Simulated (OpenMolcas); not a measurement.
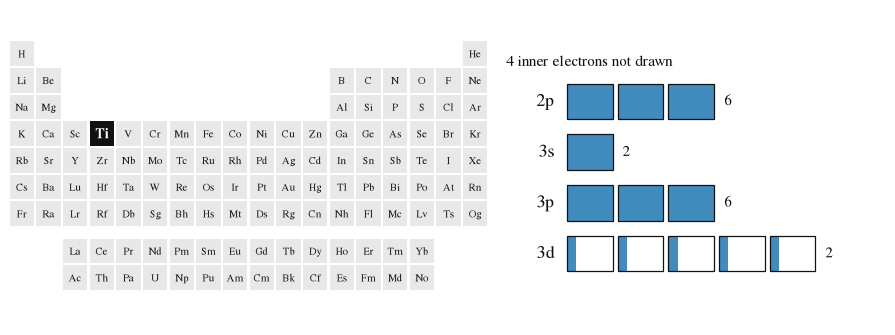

Figure 1. Left, the place of titanium in the periodic table; right, the outer shells of the leading configuration of the lowest level: a box for each of the 2l + 1 orbitals, shaded by the share of the shell that is filled, with the electron count at the right.

**Ti²⁺: multiconfigurational calculation**

- system: Ti²⁺, among 6 point charges of −2 e at 1.93 Å, tetragonal octahedron (D4h), axial distortion 0.87, whose field is part of the energies.
- method: state-averaged CASSCF, active space 2 electrons in the shell 3d, basis ANO-RCC-VDZP, DKH2 scalar Hamiltonian, spin-orbit coupling by RASSI with atomic mean-field integrals (OpenMolcas)

**Input**
```
&GATEWAY
Coord
1

Ti 0.0 0.0 0.0
Basis=ANO-RCC-VDZP
Group=XYZ
NoMove
AngMom=0.0 0.0 0.0
AMFI
XField
3 Angstrom 0
1.930000 0.000000 0.000000 -2.000000
0.000000 1.930000 0.000000 -2.000000
0.000000 0.000000 1.679100 -2.000000
&SEWARD
&RASSCF
FileOrb=start.orb
Symmetry=1
Spin=3
nActEl=2 0 0
Inactive=3 6
Ras2=5 0
CIRoot=10 10 1
SDav=10
CIMx=300
Iter=120 100
PrWF=0.3
OrbListing=Nothing
MaxOrb=0
SupSym
1
10 4 5 6 7 8 11 12 13 14 15
0
>>> COPY $Project.JobIph JOB001
&RASSCF
FileOrb=start.orb
Symmetry=1
Spin=1
nActEl=2 0 0
Inactive=3 6
Ras2=5 0
CIRoot=15 15 1
SDav=15
CIMx=300
Iter=120 100
PrWF=0.3
OrbListing=Nothing
MaxOrb=0
SupSym
1
10 4 5 6 7 8 11 12 13 14 15
0
>>> COPY $Project.JobIph JOB002
&RASSI
NrOfJobIphs=2 10 15
1 2 3 4 5 6 7 8 9 10
1 2 3 4 5 6 7 8 9 10 11 12 13 14 15
IphNames
JOB001
JOB002
EJob
SpinOrbit
DIPRint=1.0
SOCoupling=1000.0
Subsets=2
Property=9
'ANGMOM' 1 'ANGMOM' 2 'ANGMOM' 3 'MLTPL  1' 1 'MLTPL  1' 2 'MLTPL  1' 3
'AMFI' 1 'AMFI' 2 'AMFI' 3
SOProperty=3
'ANGMOM' 1 'ANGMOM' 2 'ANGMOM' 3
```

The file start.orb holds starting orbitals from an earlier step. A driver script formed the levels outside the program, from RASSI's spin-orbit matrix and the active-space energies, averaged over the components of each term or state.

Launched with:
```bash
OMP_NUM_THREADS=1 MOLCAS_MEM=1689 MOLCAS_PROJECT=a pymolcas a.inp > a.log  # once for each step of the input, in one work folder
```

**Log (extracts)**
```
--- SEWARD ---
Basis set label: TI.ANO-RCC...5S4P2D1F.

      Electronic valence basis set:
      ------------------
      Associated Effective Charge  22.000000 au
      Associated Actual Charge     22.000000 au
      Nuclear Model: Point charge

      Shell  nPrim  nBasis  Cartesian Spherical Contaminant
         s      21       5        X
         p      15       4        X
         d      10       2                 X
         f       6       1                 X
                  Relativistic Douglas-Kroll-Hess integrals:
                    - DKH order of Hamiltonian: 2
                    - DKH order of Properties : 0
                  Atomic mean-field integrals
--- RASSCF ---
Wave function specifications:
      -----------------------------

      Number of closed shell electrons          18
      Number of electrons in active shells       2
      Max number of holes in RAS1 space          0
      Max nr of electrons in RAS3 space          0
      Number of inactive orbitals                9
      Number of active orbitals                  5
      Number of secondary orbitals              20
      Spin quantum number                      1.0
      State symmetry                             1
Orbital specifications:
      -----------------------

      Symmetry species                           1   2
                                                ag  au
      Frozen orbitals                            0   0
      Inactive orbitals                          3   6
      Active orbitals                            5   0
      RAS1 orbitals                              0   0
      RAS2 orbitals                              5   0
      RAS3 orbitals                              0   0
      Secondary orbitals                         7  13
      Deleted orbitals                           0   0
      Number of basis functions                 15  19
      Number of CSFs                            10
      Number of root(s) required                10
      Iter CI   SX   CI       RASSCF       Energy    max ROT     max BLB   max BLB  Level Ln srch  Step   QN
          iter iter root      energy       change     param      element    value   shift minimum  type update
 Nr of preliminary CI iterations:   1
        1   1    6    0  -858.97740248    0.00E+00  -1.32E-01*   6  16 2  1.11E-01*  0.21   0.00    SX    NO
        2   1    6    0  -859.00021430   -2.28E-02*  4.23E-02    6  16 2  1.25E-02*  0.17   0.00    SX    NO
        3   1    6    0  -859.00227206   -2.06E-03* -1.10E-02    6  12 2 -9.85E-03*  0.15   0.00    SX    NO
        4   1    5    0  -859.00242664   -1.55E-04*  4.50E-03    6   9 2  1.08E-03*  0.15   0.00    SX    NO
        5   1    5    0  -859.00244089   -1.43E-05*  9.67E-04    6  12 2 -1.46E-03*  0.14   1.07    QN   YES
        6   1    4    0  -859.00244276   -1.87E-06*  1.90E-04    6  12 2  7.47E-05   0.14   0.95    QN   YES
        7   1    4    0  -859.00244278   -1.93E-08*  3.73E-05    5   8 2  1.20E-05   0.14   1.16    QN   YES
        8   1    3    0  -859.00244278   -6.37E-10  -8.17E-07    4  10 2 -1.49E-06   0.14   1.03    QN   YES
      Convergence after  8 iterations
        9   1    3    0  -859.00244278   -2.16E-12  -8.17E-07    6   9 2 -1.55E-07   0.14   1.03    QN   YES
      Natural orbitals and occupation numbers for root  1
      sym 1:   0.987810   0.987810  -0.000000   0.012190   0.012190
      Natural orbitals and occupation numbers for root  2
      sym 1:   0.987810   0.012190   0.012190   0.987810   0.000000
      Natural orbitals and occupation numbers for root  3
      sym 1:   0.093034   0.906966  -0.000000   0.906966   0.093034
::    RASSCF root number  1 Total energy:   -859.09024381
::    RASSCF root number  2 Total energy:   -859.09024381
::    RASSCF root number  3 Total energy:   -859.06722707
::    RASSCF root number  4 Total energy:   -859.01476328
::    RASSCF root number  5 Total energy:   -859.01476328
::    RASSCF root number  6 Total energy:   -859.00217151
::    RASSCF root number  7 Total energy:   -858.99372069
::    RASSCF root number  8 Total energy:   -858.92877127
::    RASSCF root number  9 Total energy:   -858.92877127
::    RASSCF root number 10 Total energy:   -858.89375186
--- RASSCF ---
Wave function specifications:
      -----------------------------

      Number of closed shell electrons          18
      Number of electrons in active shells       2
      Max number of holes in RAS1 space          0
      Max nr of electrons in RAS3 space          0
      Number of inactive orbitals                9
      Number of active orbitals                  5
      Number of secondary orbitals              20
      Spin quantum number                      0.0
      State symmetry                             1
Orbital specifications:
      -----------------------

      Symmetry species                           1   2
                                                ag  au
      Frozen orbitals                            0   0
      Inactive orbitals                          3   6
      Active orbitals                            5   0
      RAS1 orbitals                              0   0
      RAS2 orbitals                              5   0
      RAS3 orbitals                              0   0
      Secondary orbitals                         7  13
      Deleted orbitals                           0   0
      Number of basis functions                 15  19
      Number of CSFs                            15
      Number of root(s) required                15
      Iter CI   SX   CI       RASSCF       Energy    max ROT     max BLB   max BLB  Level Ln srch  Step   QN
          iter iter root      energy       change     param      element    value   shift minimum  type update
 Nr of preliminary CI iterations:   1
        1   1    4    0  -858.95018840    0.00E+00   2.74E-02    8  15 1 -7.86E-03*  0.13   0.00    SX    NO
        2   1    6    0  -858.95092858   -7.40E-04*  7.16E-03    4  11 2 -1.19E-02*  0.11   0.00    SX    NO
        3   1    6    0  -858.95100467   -7.61E-05*  5.09E-03    6  12 2  3.19E-03*  0.12   0.00    SX    NO
        4   1    5    0  -858.95101869   -1.40E-05*  2.26E-03    4  11 2 -2.49E-03*  0.11   0.00    SX    NO
        5   1    5    0  -858.95102209   -3.40E-06*  8.58E-04    6  12 2  1.10E-03*  0.12   0.66    QN   YES
        6   1    4    0  -858.95102334   -1.26E-06*  4.30E-05    5   7 2  3.23E-05   0.11   1.01    QN   YES
        7   1    4    0  -858.95102335   -4.12E-09  -1.34E-05    5   7 2  1.08E-05   0.11   1.34    QN   YES
      Convergence after  7 iterations
        8   1    4    0  -858.95102335   -3.02E-10  -1.34E-05    4   8 2  2.21E-07   0.11   1.34    QN   YES
      Natural orbitals and occupation numbers for root  1
      sym 1:   1.815802   0.089296   0.000007   0.005599   0.089296
      Natural orbitals and occupation numbers for root  2
      sym 1:   0.985457   0.014543   0.985457  -0.000000   0.014543
      Natural orbitals and occupation numbers for root  3
      sym 1:   0.985457   0.014543  -0.000000   0.985457   0.014543
::    RASSCF root number  1 Total energy:   -859.06541887
::    RASSCF root number  2 Total energy:   -859.04911453
::    RASSCF root number  3 Total energy:   -859.04911453
::    RASSCF root number  4 Total energy:   -859.02234654
::    RASSCF root number  5 Total energy:   -859.02161645
::    RASSCF root number  6 Total energy:   -858.98384363
::    RASSCF root number  7 Total energy:   -858.98327477
::    RASSCF root number  8 Total energy:   -858.96555900
::    RASSCF root number  9 Total energy:   -858.96555900
::    RASSCF root number 10 Total energy:   -858.94024122
::    RASSCF root number 11 Total energy:   -858.90244391
::    RASSCF root number 12 Total energy:   -858.90244391
::    RASSCF root number 13 Total energy:   -858.86286852
::    RASSCF root number 14 Total energy:   -858.82987651
::    RASSCF root number 15 Total energy:   -858.72162882
--- RASSI ---
SPIN-FREE ENERGIES:
  (Shifted by EMIN (a.u.) =       -859.0902438096)

 SF State       Relative EMIN(au)   Rel lowest level(eV)    D:o, cm**(-1)      L_eff

     1             0.0000000000        0.0000000000              0.0000         2.7
     2             0.0000000000        0.0000000000              0.0000         2.7
     3             0.0230167445        0.6263175252           5051.5915         2.9
    11             0.0248249396        0.6755210194           5448.4445         3.1
    12             0.0411292758        1.1191846102           9026.8326         3.0
    13             0.0411292758        1.1191846102           9026.8326         3.0
    14             0.0678972676        1.8475787724          14901.7278         2.9
    15             0.0686273580        1.8674455465          15061.9641         3.1
     4             0.0754805292        2.0539298328          16566.0613         2.8
     5             0.0754805292        2.0539298328          16566.0613         2.8
     6             0.0880722971        2.3965692951          19329.6349         1.0
     7             0.0965231204        2.6265279109          21184.3763         2.9
    16             0.1064001822        2.8952964558          23352.1408         3.9
    17             0.1069690433        2.9107759526          23476.9913         2.9
    18             0.1246848081        3.3928464718          27365.1523         3.3
    19             0.1246848081        3.3928464718          27365.1523         3.3
    20             0.1500025927        4.0817784870          32921.7637         3.1
     8             0.1614725416        4.3938916968          35439.1265         1.5
     9             0.1614725416        4.3938916968          35439.1265         1.5
    21             0.1877998967        5.1102955252          41217.3131         3.7
    22             0.1877998967        5.1102955252          41217.3131         3.7
    10             0.1964919528        5.3468184215          43124.9989         2.9
    23             0.2273752897        6.1871968322          49903.1079         2.7
    24             0.2603672960        7.0849550572          57144.0163         3.0
    25             0.3686149905       10.0305248819          80901.6391         2.5
     Dipole printing threshold changed to   1.00000000E+00
Eigenvalues of complex Hamiltonian:
   -----------------------------------
  (Shifted by EMIN (a.u.) =       -859.0902438096)

 SO State       Relative EMIN(au)   Rel lowest level(eV)    D:o, cm**(-1)     J-value

     1            -0.0002814607        0.0000000000              0.0000         1.9
     2            -0.0002788830        0.0000701432              0.5657         2.0
     3            -0.0000073408        0.0074591814             60.1624         2.1
     4            -0.0000073408        0.0074591814             60.1624         2.1
     5             0.0002594486        0.0147188922            118.7159         1.9
     6             0.0002689892        0.0149785038            120.8098         2.0
     7             0.0229695520        0.6326922883           5103.0074         3.1
     8             0.0230138391        0.6338973999           5112.7273         3.0
     9             0.0230138391        0.6338973999           5112.7273         3.0
    10             0.0248681713        0.6843563505           5519.7062         2.0
    11             0.0411190471        1.1265652095           9086.3612         2.4
    12             0.0411190471        1.1265652095           9086.3612         2.4
    13             0.0678698884        1.8544926841          14957.4922         2.3
    14             0.0686192254        1.8748831811          15121.9527         2.5
    15             0.0753879897        2.0590706416          16607.5247         2.3
    16             0.0754060402        2.0595618202          16611.4864         2.3
    17             0.0754868801        2.0617615866          16629.2287         2.5
    18             0.0754868801        2.0617615866          16629.2287         2.5
    19             0.0755804396        2.0643074700          16649.7626         2.3
    20             0.0755845757        2.0644200185          16650.6704         2.3
    21             0.0880733264        2.4042562397          19391.6343         1.3
    22             0.0880733264        2.4042562397          19391.6343         1.3
    23             0.0880740088        2.4042748086          19391.7841         1.6
    24             0.0965258290        2.6342605505          21246.7442         2.4
    25             0.0965258290        2.6342605505          21246.7442         2.4
    26             0.0965259378        2.6342635112          21246.7681         2.6
    27             0.1064029531        2.9030307895          23414.5224         1.5
    28             0.1069666504        2.9183697739          23538.2396         2.6
    29             0.1246854547        3.4005230039          27427.0677         2.5
    30             0.1246854547        3.4005230039          27427.0677         2.5
    31             0.1499949418        4.0892292313          32981.8580         2.6
    32             0.1612865248        4.3964888594          35460.0741         1.5
    33             0.1612906809        4.3966019515          35460.9862         1.5
    34             0.1614727184        4.4015554455          35500.9388         1.7
    35             0.1614727184        4.4015554455          35500.9388         1.7
    36             0.1616619282        4.4067041050          35542.4656         1.5
    37             0.1616661049        4.4068177582          35543.3823         1.5
    38             0.1877979022        5.1179001892          41278.6488         3.6
    39             0.1877979022        5.1179001892          41278.6488         3.6
    40             0.1965011378        5.3547272934          43188.7883         2.6
    41             0.1965035098        5.3547918408          43189.3089         2.4
Weights of the five most important spin-orbit-free states for each spin-orbit state.

 SO State  Total energy (au)           Spin-free states, spin, and weights
 -------------------------------------------------------------------------------------------------------
    1        -0.000281       1 1.0  0.4999    2 1.0  0.4999    7 1.0  0.0000   15 0.0  0.0000    4 1.0  0.0000
    2        -0.000279       2 1.0  0.5000    1 1.0  0.5000   14 0.0  0.0000    4 1.0  0.0000    5 1.0  0.0000
    3        -0.000007       2 1.0  0.5013    1 1.0  0.4985    3 1.0  0.0001    7 1.0  0.0000   12 0.0  0.0000
    4        -0.000007       1 1.0  0.5013    2 1.0  0.4985    3 1.0  0.0001    7 1.0  0.0000   13 0.0  0.0000
    5         0.000259       1 1.0  0.4998    2 1.0  0.4998    3 1.0  0.0003   11 0.0  0.0001    4 1.0  0.0000
    6         0.000269       2 1.0  0.5000    1 1.0  0.5000    5 1.0  0.0000    4 1.0  0.0000   16 0.0  0.0000
    7         0.022970       3 1.0  0.9760   11 0.0  0.0236    1 1.0  0.0002    2 1.0  0.0002    5 1.0  0.0001
    8         0.023014       3 1.0  0.9998    2 1.0  0.0001    1 1.0  0.0001   13 0.0  0.0000   12 0.0  0.0000
    9         0.023014       3 1.0  0.9998    1 1.0  0.0001    2 1.0  0.0001   13 0.0  0.0000   12 0.0  0.0000
   10         0.024868      11 0.0  0.9762    3 1.0  0.0236    6 1.0  0.0001    2 1.0  0.0000    1 1.0  0.0000
   11         0.041119      13 0.0  0.9996    5 1.0  0.0002    3 1.0  0.0001    7 1.0  0.0001    6 1.0  0.0000
   12         0.041119      12 0.0  0.9996    4 1.0  0.0002    3 1.0  0.0001    7 1.0  0.0001    6 1.0  0.0000
```

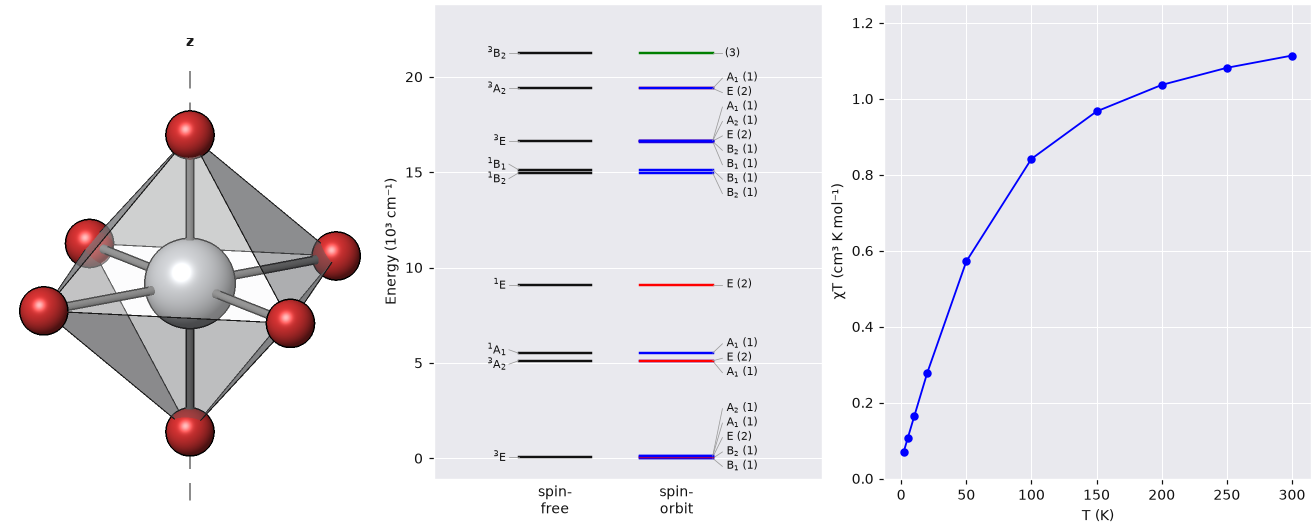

Figure 2. Ti²⁺ (3d²) among 6 point charges of −2 e at 1.93 Å, arranged as: tetragonal octahedron (D4h), axial distortion 0.87, with its levels and susceptibility. Labels give the representation in O, Td, D4 or D3 as the site allows (double group for half-integer spin) where it could be assigned and, in brackets, the degeneracy; spin-free states, where drawn, share the zero of the spin-orbit levels. Powder susceptibility by Van Vleck's formula. The ground level is B₁, non-degenerate, 100 % from states of spin multiplicity 3. The next level lies only 0.57 cm⁻¹ higher, so the two form a quasi-doublet; the first real gap is 60 cm⁻¹. The lowest spin-free state is ³E; of the same spin there follow at 5,050 cm⁻¹ (³A₂), 16,600 cm⁻¹ (³E) and 19,300 cm⁻¹ (³A₂) above it. χT is 0.0710 cm³ K mol⁻¹ at 2 K and 1.11 at 300 K, an effective moment of 2.99 μB.

**Summary**

```
                                 quantity                      value
                                  outcome                  converged
      energy of the lowest spin-free term         −859.09024 hartree
    energy of the lowest spin-orbit level         −859.09053 hartree
largest spread among components of a term                   0.0 cm⁻¹
                                 hardware  1 CPU thread, shared host
                                wall time                      3.5 s
```

**Remarks**

Without dynamic correlation the splittings between terms come out too large, often by 20 to 50 %. Caveats: point charges lack covalency, field too small at true ligand charges.
